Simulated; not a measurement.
# Dielectric function of CdS

Hawleyite (CdS), space group F4̄3m (No. 216); a = 5.833 Å. The run used PBE, from independent transitions between the bands, on a mesh of 6 × 6 × 6 k-points, with Gaussian lines of 0.25 eV full width.

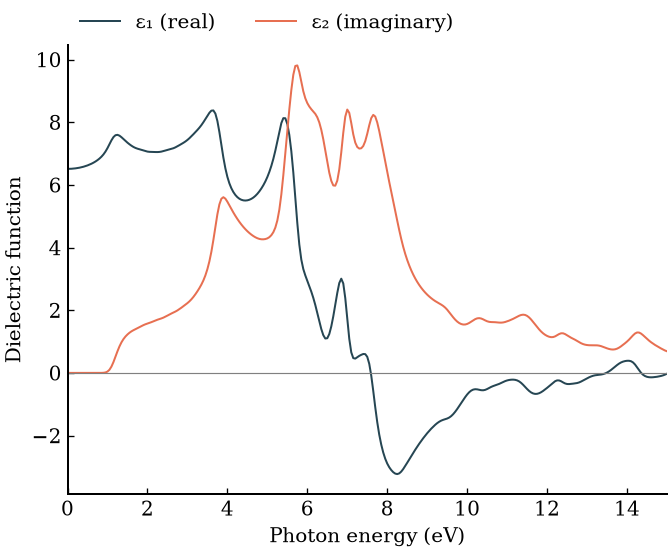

**What refractive index does the plot give for light well below the gap?** √6.51 = 2.55.

**At which photon energy is ε₂ largest?** At 5.8 eV.

Small bumps, above all near the onset, can be left over from the k-mesh. Excitons are missing, so measured absorption is stronger near its onset. Local fields are left out too. PBE as a rule gives too small a gap, so direct absorption probably starts at a higher energy in the real crystal.

Unless a measurement is named, the values are calculated.

The run (SCF and optical response, PBE, CdS, 2 atoms, k-mesh 7×7×7, cutoff 420 eV, dense mesh 6×6×6) took 6.8 s on 4 threads of Intel Xeon Platinum 8175M at 2.50GHz (Skylake/Cascade Lake), shared host.
